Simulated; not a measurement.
# NaNiO₂: which moments are parallel?

NaNiO₂, monoclinic, space group C2/m (No. 12). Collinear spins, PBEsol+U. Red arrows stand for moments up, blue ones for moments down; the arrows' direction in space is only a way to draw them. Other atoms are drawn small. Thin lines mark a cell that repeats in the calculation.

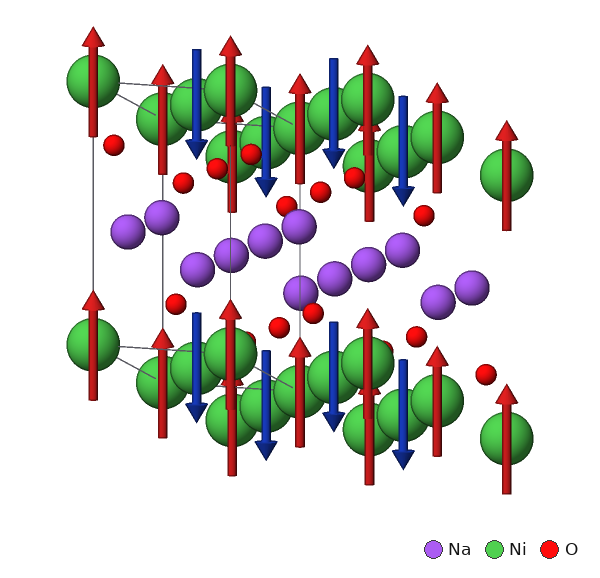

The Ni atoms carry 1.11 μB each, as the program attributes them to the atoms. Counted once each, as many moments point up as down, so the order is antiferromagnetic; the picture shows some atoms more than once. Seen from any one Ni atom, both Ni at 2.86 Å are antiparallel; of the 4 Ni at 3.02 Å, 2 are parallel and 2 antiparallel; of the 4 Ni at 5.05 Å, 2 are parallel and 2 antiparallel. One run doesn't tell whether another order has a lower energy.

Cost of the run (SCF, PBEsol+U, spin-polarised, NaNiO2, 8 atoms, k-mesh 11×6×5, cutoff 420 eV): 38 s of wall time on 4 threads of Arm Neoverse V2, shared host.
